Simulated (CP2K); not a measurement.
# C4H4O (furan) at AM1

What is the vertical ionisation energy of C4H4O (furan) at AM1? 

Program for the calculation: CP2K 2026.2.

**Experimental background.**

From NIST CCCBDB, for the gas: dipole moment 0.66 D.

The runs below are set against these values where they give the same quantity.

## 1. The molecule

C4H4O: 9 atoms, total charge 0, spin state singlet. SMILES: `c1ccoc1`. The shape is that of a PBE0-D4/def2-TZVP optimisation.

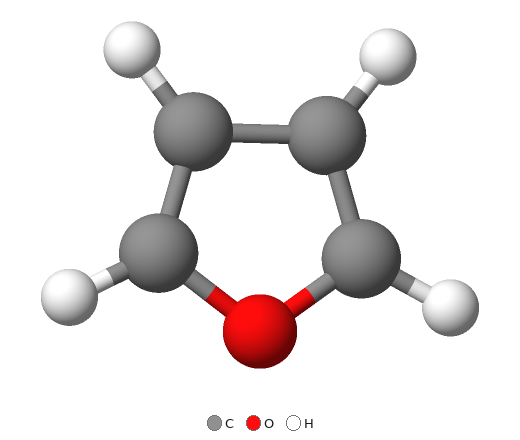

The structure, seen from a chosen angle (carbon grey, oxygen red, hydrogen white).

## 2. The energy at AM1

File molecule.xyz:

```xyz
9

C      0.281100     0.977400    -0.084000
C      0.817600    -0.248800    -0.579600
C     -0.000500    -1.224800    -0.122600
O     -1.001000    -0.697400     0.616400
C     -0.817300     0.641100     0.630900
H      0.663600     1.973100    -0.240900
H      1.694300    -0.382300    -1.192800
H     -0.006600    -2.296600    -0.230700
H     -1.542600     1.212000     1.186300
```

File qs.inp:

```
&GLOBAL
    PROJECT_NAME qs
    RUN_TYPE ENERGY
    PRINT_LEVEL MEDIUM
&END GLOBAL
&FORCE_EVAL
    METHOD Quickstep
    &DFT
        &QS
            METHOD AM1
            EPS_DEFAULT 1.0E-10
            &SE
                &COULOMB
                    CUTOFF [angstrom] 50
                    RC_RANGE [angstrom] 0
                &END COULOMB
                &EXCHANGE
                    CUTOFF [angstrom] 50
                    RC_RANGE [angstrom] 0
                &END EXCHANGE
            &END SE
        &END QS
        &POISSON
            PERIODIC NONE
            POISSON_SOLVER ANALYTIC
        &END POISSON
        &SCF
            SCF_GUESS ATOMIC
            EPS_SCF 1.0E-06
            MAX_SCF 30
            &OT
                MINIMIZER CG
                PRECONDITIONER FULL_ALL
            &END OT
            &OUTER_SCF
                EPS_SCF 1.0E-06
                MAX_SCF 8
            &END OUTER_SCF
        &END SCF
        &PRINT
            &MOMENTS
                PERIODIC F
                REFERENCE COM
                MAX_MOMENT 1
            &END MOMENTS
            &MO_CUBES
                NLUMO 1
                NHOMO -1
                WRITE_CUBE F
            &END MO_CUBES
            &HIRSHFELD OFF
            &END HIRSHFELD
        &END PRINT
    &END DFT
    &SUBSYS
        &CELL
            ABC 13.2 14.3 12.4
            PERIODIC NONE
        &END CELL
        &TOPOLOGY
            COORD_FILE_NAME molecule.xyz
            COORD_FILE_FORMAT XYZ
            &CENTER_COORDINATES
            &END CENTER_COORDINATES
        &END TOPOLOGY
    &END SUBSYS
&END FORCE_EVAL
```

Command:

```sh
$ OMP_NUM_THREADS=1 cp2k.psmp qs.inp > qs.out
```

Standard output:

```text
CP2K| version string:                                       CP2K version 2026.2
[...]
 GLOBAL| Method name                                                        CP2K
[...]
 GLOBAL| Run type                                                         ENERGY
[...]
                             - Atoms:                                          9
[...]
                             - Spherical basis functions:                     24
[...]
 Number of electrons:                                                         26
[...]
     1 OT CG       0.15E+00    0.0     0.35955064       -26.7280117114 -2.67E+01
[...]
     7 OT CG       0.37E+00    0.0     0.00000045       -32.5541649921 -3.17E-10
  *** SCF run converged in     7 steps ***
  Core-core repulsion energy [eV]:                           1937.30973405721829
  Core Hamiltonian energy [eV]:                             -1404.67737445161424
  Two-electron integral energy [eV]:                        -2836.95247867332137
  Electronic energy [eV]:                                   -2823.15361378827492
  Total energy [eV]:                                         -885.84387973105675
  Atomic reference energy [eV]:                               886.21051674540809
  Heat of formation [kcal/mol]:                                 8.45485107626923
[...]
 SE_DIPOLE| Moment [Debye]         -0.22708363      -0.15547592       0.13892141
 SE_DIPOLE| Derivative [a.u.]       0.00000000       0.00000000       0.00000000
 *** WARNING in qs_scf_post_se.F:140 :: Printing of MO cube files not ***
 *** implemented for Semi-Empirical method.                           ***
 ENERGY| Total FORCE_EVAL ( QS ) energy [hartree]            -32.554164992149857
[...]
```

Run time: 0.64 s. Hardware: 1 thread of Arm Neoverse V1, shared host.

## 3. The doublet cation, same level

molecule.xyz is that of step 2.

File calc.inp:

```
&GLOBAL
  PROJECT_NAME calc
  RUN_TYPE ENERGY
  PRINT_LEVEL MEDIUM
&END GLOBAL
&FORCE_EVAL
  METHOD QS
  &DFT
    CHARGE 1
    MULTIPLICITY 2
    UKS T
    &QS
      METHOD AM1
      EPS_DEFAULT 1.0E-10
      &SE
        &COULOMB
          CUTOFF [angstrom] 50
          RC_RANGE [angstrom] 0
        &END COULOMB
        &EXCHANGE
          CUTOFF [angstrom] 50
          RC_RANGE [angstrom] 0
        &END EXCHANGE
      &END SE
    &END QS
    &POISSON
      PERIODIC NONE
      POISSON_SOLVER ANALYTIC
    &END POISSON
    &SCF
      SCF_GUESS ATOMIC
      EPS_SCF 1.0E-06
      MAX_SCF 30
      &OT
        MINIMIZER CG
        PRECONDITIONER FULL_ALL
      &END OT
      &OUTER_SCF
        EPS_SCF 1.0E-06
        MAX_SCF 8
      &END OUTER_SCF
    &END SCF
    &PRINT
      &MOMENTS
        PERIODIC F
        REFERENCE COM
        MAX_MOMENT 1
      &END MOMENTS
      &MO_CUBES
        NLUMO 1
        NHOMO -1
        WRITE_CUBE F
      &END MO_CUBES
      &HIRSHFELD OFF
      &END HIRSHFELD
    &END PRINT
  &END DFT
  &SUBSYS
    &CELL
      ABC 13.2 14.3 12.4
      PERIODIC NONE
    &END CELL
    &TOPOLOGY
      COORD_FILE_NAME molecule.xyz
      COORD_FILE_FORMAT XYZ
      &CENTER_COORDINATES
      &END CENTER_COORDINATES
    &END TOPOLOGY
  &END SUBSYS
&END FORCE_EVAL
```

Command:

```sh
$ OMP_NUM_THREADS=1 cp2k.psmp -i calc.inp > calc.out 2>&1
```

Standard output:

```text
CP2K| version string:                                       CP2K version 2026.2
[...]
 GLOBAL| Method name                                                        CP2K
[...]
 GLOBAL| Run type                                                         ENERGY
[...]
                             - Atoms:                                          9
[...]
                             - Spherical basis functions:                     24
[...]
 Number of electrons:                                                         13
[...]
     1 OT CG       0.15E+00    0.0     0.18706071       -26.4272855482 -2.64E+01
[...]
    18 OT CG       0.11E+01    0.0     0.00000049       -32.2175566473 -3.40E-10
  *** SCF run converged in    18 steps ***
  Core-core repulsion energy [eV]:                           1937.30973405721829
  Core Hamiltonian energy [eV]:                             -1372.74613042637156
  Two-electron integral energy [eV]:                        -2882.49580895951067
  Electronic energy [eV]:                                   -2813.99403490612713
  Total energy [eV]:                                         -876.68430084890872
  Atomic reference energy [eV]:                               886.21051674540809
  Heat of formation [kcal/mol]:                               219.67977474340785
[...]
 SE_DIPOLE| Moment [Debye]         -0.76253721      -0.52137425       0.46677558
 SE_DIPOLE| Derivative [a.u.]       0.00000000       0.00000000       0.00000000
 *** WARNING in qs_scf_post_se.F:140 :: Printing of MO cube files not ***
 *** implemented for Semi-Empirical method.                           ***
 ENERGY| Total FORCE_EVAL ( QS ) energy [hartree]            -32.217556647258895
[...]
```

Run time: 1.2 s. Hardware: 1 thread of Arm Neoverse V1, shared host.

## 4. Results

At AM1:

| quantity | value |
| --- | --- |
| singlet C4H4O: total energy | -32.55416 Eh |
| singlet C4H4O: dipole moment | 0.31 D |
| singlet C4H4O: heat of formation | 8.5 kcal/mol |
| doublet cation: total energy | -32.21756 Eh |
| doublet cation: heat of formation | 219.7 kcal/mol |
| vertical ionisation energy (to the doublet cation) | 9.160 eV |

In words: The vertical ionisation energy comes to 9.16 eV (211 kcal/mol). Experiment gives 0.66 D for the dipole moment (NIST CCCBDB), so the computed value is 0.35 D (53 %) too low.
